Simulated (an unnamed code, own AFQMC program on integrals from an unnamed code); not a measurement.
# ReHO3 (singlet): quantum Monte Carlo beside coupled cluster as a fragment species, def2-TZVP, part 2 of 2

unnamed code, Gaussian basis, and an in-house AFQMC program on its integrals; all values are calculated; def2-TZVP, frozen cores. The steps go on from the part before.

## 8. B3LYP (unrestricted)

The input, in.yaml:

```yaml
crystal:
  periodic: [false, false, false]
  atoms:
    - {symbol: O, position_ang: [-0.065958, -0.956836, 1.619396]}
    - {symbol: Re, position_ang: [0.402013, -0.279176, 0.151711]}
    - {symbol: O, position_ang: [1.169467, -1.370989, -0.871247]}
    - {symbol: O, position_ang: [0.138584, 1.474544, -0.363500]}
    - {symbol: H, position_ang: [-0.262086, 2.254028, 0.038800]}
basis:
  gaussian: {orbitals: def2-TZVP}
magnetization: {spin_polarized: true, initial_magnetization: 0}
hamiltonian: {xc: {name: B3LYP}}
```

On the command line:

```bash
$ dft run in.yaml --threads 1 --pin off --events-out ev --progress --plain --max-ram 8192MiB --backend cpu
```

The log of the run, shortened:

```text
Functional definition: B3LYP
  name "B3LYP"
  cite "Stephens, Devlin, Chabalowski & Frisch, J. Phys. Chem. 98, 11623 (1994) doi:10.1021/j100096a001"
  cite "Becke, Phys. Rev. A 38, 3098 (1988) doi:10.1103/PhysRevA.38.3098"
  cite "Lee, Yang & Parr, Phys. Rev. B 37, 785 (1988) doi:10.1103/PhysRevB.37.785"
  cite "Vosko, Wilk & Nusair, Can. J. Phys. 58, 1200 (1980) doi:10.1139/p80-159"
[...]
874 factors; their error is unknown
[...]
mean field -8293.52065953 eV, -304.7812626876 hartree, gradient 2.5e-5 eV, S^2 0.000000; 2 other end points of the search recorded, 0 dependent functions left out
reference -8293.52089243 eV, -304.7812712464 hartree; 20, 20 occupied and 119, 119 virtual orbitals, 874 factors
Total energy: -8293.52089243 eV, -304.7812712464 hartree
```

Wall time 7 s (1 thread of AMD EPYC 7R13 (Zen 3), shared host); peak memory 5.7 GiB.

From the report: ⟨S²⟩ of the determinant 0.000 (pure singlet: 0.00).

## 9. wB97M-V (unrestricted)

in.yaml, as its differences from that of step 8:

```diff
@@ -11,2 +11,3 @@
 magnetization: {spin_polarized: true, initial_magnetization: 0}
-hamiltonian: {xc: {name: B3LYP}}
+hamiltonian: {xc: {name: wB97M-V}}
+output: {orbitals: {seedname: orbitals}}
```

Launched as before.

The log of the run, shortened:

```text
Functional definition: wB97M-V
  name "wB97M-V"
  cite "Mardirossian & Head-Gordon, J. Chem. Phys. 144, 214110 (2016) doi:10.1063/1.4952647"
  cite "Becke, J. Chem. Phys. 107, 8554 (1997) doi:10.1063/1.475007"
  cite "Vydrov & Van Voorhis, J. Chem. Phys. 133, 244103 (2010) doi:10.1063/1.3521275"
  # Of w^i u^j: cxij and so on, Table III.
[...]
  gx(w, u) = 1 - cx + cx01*u + cx10*w
  gss(w, u) = css00 + css04*u^4 + css10*w + css20*w^2 + css43*w^4*u^3
  gos(w, u) = cos00 + cos10*w + (cos20 + cos21*u)*w^2 + (cos60 + cos61*u)*w^6
[...]
      + integral(e_c_pw_mod_opposite_spin*gos(b97_w_opposite, b97_u_opposite)) + vv10(b, c)
854 factors; their error is unknown
177 factors; integrals over basis functions are off by at most 1.4e-5 eV
[...]
mean field -8288.30696561 eV, -304.5896629700 hartree, gradient 3.5e-5 eV, S^2 0.000000; 2 other end points of the search recorded, 0 dependent functions left out
reference -8288.30701661 eV, -304.5896648443 hartree; 20, 20 occupied and 119, 119 virtual orbitals, 854 factors
Total energy: -8288.30701661 eV, -304.5896648443 hartree
```

It took 51 s on 1 thread of AMD EPYC 7R13 (Zen 3), shared host; peak memory 5.7 GiB.

From the report: ⟨S²⟩ of the determinant 0.000 (pure singlet: 0.00).

## 10. B2PLYP (unrestricted)

in.yaml, as its differences from that of step 9:

```diff
@@ -11,3 +11,3 @@
 magnetization: {spin_polarized: true, initial_magnetization: 0}
-hamiltonian: {xc: {name: wB97M-V}}
-output: {orbitals: {seedname: orbitals}}
+hamiltonian: {xc: {name: B2PLYP}}
+correlation: {electrons: outside_noble_gas}
```

Launched as before.

The log of the run, shortened:

```text
Functional definition: B2PLYP
  name "B2PLYP"
  cite "Grimme, J. Chem. Phys. 124, 034108 (2006) doi:10.1063/1.2148954"
  cite "Becke, Phys. Rev. A 38, 3098 (1988) doi:10.1103/PhysRevA.38.3098"
  cite "Lee, Yang & Parr, Phys. Rev. B 37, 785 (1988) doi:10.1103/PhysRevB.37.785"
[...]
1035 factors; integrals over basis functions are off by at most 1.0e-3 eV
[...]
mean field -8274.18089284 eV, -304.0705393706 hartree, gradient 4.8e-6 eV, S^2 0.000000; 5 other end points of the search recorded, 0 dependent functions left out
7 core orbitals not correlated: weight in the atoms' cores, before any rotation towards them, 0.989 or more for the frozen orbitals, at most 0.008 for the correlated occupied ones
reference -8274.18103591 eV, -304.0705446284 hartree; 13, 13 occupied and 119, 119 virtual orbitals, 1035 factors
second order -35.34702080 eV of doubles, -0.00000000 eV of singles
Total energy: -8283.72473153 eV, -304.4212689733 hartree
```

Run time: 24 s. Hardware: 1 thread of AMD EPYC 7R13 (Zen 3), shared host; peak memory 5.7 GiB.

From the report: ⟨S²⟩ of the determinant 0.000 (pure singlet: 0.00).

## 11. Phaseless AFQMC, CISD trial on RHF

It reads the integrals that the CCSD(T) run on this determinant wrote.

On the command line:

```bash
$ afqmc ham --method phaseless --trial cisd --walkers 1200 --populations 20 --least-time 60 --time-step 0.005 --steps-per-block 50 --equilibration-blocks 28 --max-blocks 4000 --target-error 0.0003 --factor-cut 1e-05 --seed 653 --release-times 0.24,0.48,0.8,1.2 --release-step 0.04 --release-every 5 --taylor-order 6
```

The log of the run:

```text
orbitals 132  electrons 13 13  factors 1026 of 1035
reference energy -302.81644222 Eh
CCSD correlation -0.95441973 Eh in 15 cycles, weight of the determinant in the CISD state 0.7428
energy of the start -303.770854 Eh
 block  time / (1/Eh)  mean weight  energy / Eh
     1     0.250  0.9998  -303.744754
     2     0.500  1.0001  -303.772130
     3     0.750  1.0000  -303.793499
     4     1.000  1.0016  -303.807223
     5     1.250  1.0014  -303.822034
     6     1.500  1.0007  -303.826157
     7     1.750  0.9990  -303.829086
     8     2.000  0.9996  -303.822168
     9     2.250  1.0007  -303.829482
    10     2.500  0.9997  -303.829661
    15     3.750  0.9995  -303.821025
    22     5.500  1.0001  -303.821343
    29     7.250  0.9992  -303.836040
    36     9.000  0.9998  -303.829706
    43    10.750  0.9997  -303.830432
    50    12.500  1.0002  -303.836896
    57    14.250  0.9991  -303.830526
    64    16.000  1.0000  -303.820148
    71    17.750  0.9999  -303.822412
    78    19.500  1.0009  -303.831662
    85    21.250  0.9988  -303.833796
    92    23.000  0.9993  -303.823151
    99    24.750  0.9990  -303.821395
   106    26.500  1.0000  -303.839057
   113    28.250  1.0005  -303.841364
   120    30.000  1.0027  -303.836610
   127    31.750  0.9998  -303.821939
   134    33.500  1.0002  -303.824430
   141    35.250  1.0001  -303.837951
   148    37.000  1.0017  -303.828350
   155    38.750  0.9992  -303.836084
   162    40.500  0.9989  -303.834766
   169    42.250  1.0004  -303.825214
   176    44.000  1.0008  -303.816867
   183    45.750  1.0004  -303.836106
   190    47.500  1.0000  -303.840033
   197    49.250  0.9985  -303.824184
   204    51.000  1.0011  -303.829181
   211    52.750  0.9994  -303.833892
   218    54.500  0.9988  -303.827831
   225    56.250  1.0000  -303.834439
   232    58.000  1.0002  -303.825696
   239    59.750  1.0012  -303.827012
   246    61.500  0.9990  -303.828923
   253    63.250  1.0001  -303.844204
   260    65.000  1.0005  -303.832759
   267    66.750  1.0000  -303.825296
   274    68.500  0.9997  -303.816539
   281    70.250  0.9995  -303.833437
   288    72.000  1.0023  -303.828169
   295    73.750  1.0006  -303.844867
   302    75.500  1.0013  -303.834405
error from the spread of 20 populations
released: time / (1/Eh)  energy / Eh  error  mean overlap
  0.24  -303.832049  0.000579  0.9899
  0.48  -303.833486  0.000816  0.9727
  0.80  -303.831551  0.001432  0.9647
  1.20  -303.834564  0.002042  0.9338
energy -303.831437 +/- 0.000778 Eh
```

Energy -8267.6746 ± 0.0212 eV. Caveats: constraint bias not in the error; error above the target.

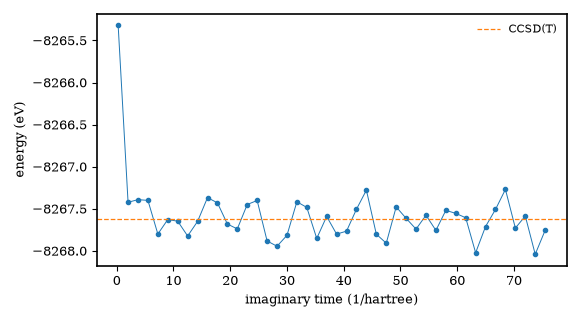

Block energies along the walk.

## 12. UHF

in.yaml, as its differences from that of step 10:

```diff
@@ -11,3 +11,3 @@
 magnetization: {spin_polarized: true, initial_magnetization: 0}
-hamiltonian: {xc: {name: B2PLYP}}
-correlation: {electrons: outside_noble_gas}
+hamiltonian: {xc: hf}
+output: {orbitals: {seedname: orbitals}}
```

On the command line:

```bash
$ dft run in.yaml --threads 1 --pin off --events-out ev --progress --plain --max-ram 24576MiB --backend cuda --devices 0, --max-vram 18GiB
```

The log of the run, shortened:

```text
Functional definition: HF
  name "HF"
  cite "Fock, Z. Phys. 61, 126 (1930) doi:10.1007/BF01340294"
  parent pbe
[...]
1099 factors; their error is unknown
[...]
mean field -8240.06897613 eV, -302.8169495536 hartree, gradient 6.7e-6 eV, S^2 0.222792; 6 other end points of the search recorded, 0 dependent functions left out
reference -8240.06897613 eV, -302.8169495536 hartree; 20, 20 occupied and 119, 119 virtual orbitals, 1099 factors
Total energy: -8240.06897613 eV, -302.8169495536 hartree
```

Wall time 10 s (1 × NVIDIA H100 80GB HBM3 with 1 thread of AMD EPYC 7R13 (Zen 3), shared host); peak host memory 5.7 GiB.

From the report: ⟨S²⟩ of the determinant 0.223 (pure singlet: 0.00).

## 13. CCSD(T) on UHF

in.yaml, as its differences from that of step 12:

```diff
@@ -11,3 +11,2 @@
 magnetization: {spin_polarized: true, initial_magnetization: 0}
-hamiltonian: {xc: hf}
-output: {orbitals: {seedname: orbitals}}
+correlation: {method: ccsd_t, electrons: outside_noble_gas, hamiltonian_folder: ham}
```

The command is unchanged.

The log of the run, shortened:

```text
Functional definition: HF
  name "HF"
  cite "Fock, Z. Phys. 61, 126 (1930) doi:10.1007/BF01340294"
  parent pbe
[...]
1035 factors; integrals over basis functions are off by at most 1.0e-3 eV
[...]
mean field -8240.06907059 eV, -302.8169530247 hartree, gradient 3.2e-6 eV, S^2 0.222796; 16 other end points of the search recorded, 0 dependent functions left out
determinant -8240.06907059 eV, -302.8169530247 hartree, with singles and doubles -8266.02495327 eV, -303.7708141197 hartree
determinant -8239.40946054 eV, -302.7927128024 hartree, with singles and doubles -8264.71828045 eV, -303.7227947793 hartree
determinant -8238.88863114 eV, -302.7735726753 hartree, with singles and doubles -8263.89988609 eV, -303.6927193411 hartree
determinant -8237.08986100 eV, -302.7074690918 hartree, with singles and doubles -8261.38457039 eV, -303.6002831941 hartree
determinant -8236.64956843 eV, -302.6912886382 hartree, with singles and doubles -8260.49152219 eV, -303.5674642782 hartree
determinant -8236.64930250 eV, -302.6912788654 hartree, with singles and doubles -8260.56034214 eV, -303.5699933646 hartree
determinant -8240.05517077 eV, -302.8164422160 hartree, with singles and doubles -8266.08761318 eV, -303.7731168290 hartree
7 core orbitals not correlated: weight in the atoms' cores, before any rotation towards them, 0.985 or more for the frozen orbitals, at most 0.011 for the correlated occupied ones
reference -8240.06907059 eV, -302.8169530247 hartree; 13, 13 occupied and 119, 119 virtual orbitals, 1035 factors
second order -27.44083888 eV of doubles, -0.00000000 eV of singles
cycle   1  -25.84089418 eV  change    -2.2e0 eV  update   3.3e-2
[...]
cycle  14  -25.93925474 eV  change   -3.1e-5 eV  update   1.1e-5
perturbative correction -1.59426298 eV, -0.0585880841 hartree
Total energy: -8267.60258832 eV, -303.8287911383 hartree
```

Wall time 16 s (1 × NVIDIA H100 80GB HBM3 with 1 thread of AMD EPYC 7R13 (Zen 3), shared host); peak host memory 5.7 GiB.

From the report: ⟨S²⟩ of the determinant 0.223 (pure singlet: 0.00); correlation -27.5335 eV; T1 0.046; largest double amplitude 0.07.

This run also writes the integrals to the folder ham.

## 14. AFQMC on the ladder

On the RHF determinant, counted from CCSD(T) (a yardstick, not exact):

```csv
level,energy (eV),from CCSD(T) (kJ/mol),statistical error (kJ/mol)
HF,-8240.0552,+2660.1,
MP2,-8267.6332,-0.7,
CCSD,-8266.0262,+154.3,
CCSD(T),-8267.6256,0.0,
"Phaseless AFQMC, CISD trial, step 0.005, 1200 walkers",-8267.6746,-4.7,2.0
```

The functionals' totals stand on their own zeros and serve differences with other points: PBE -8288.484 eV; r2SCAN -8291.314 eV; PBE0 -8285.815 eV; B3LYP -8293.521 eV; wB97M-V -8288.307 eV; B2PLYP -8283.725 eV.

## 15. Results

What follows sums up all 2 parts.

| quantity | value |
| --- | --- |
| Phaseless AFQMC, CISD trial on RHF from CCSD(T) | -4.7 ± 2.0 kJ/mol |

What this shows: On RHF the phaseless walk with the CISD trial lies -4.7 kJ/mol from CCSD(T), within three error bars. Error bars are statistical and leave out the constraint, the time step and what remains of the start. Re carries a core potential, and spin-orbit coupling is left out.
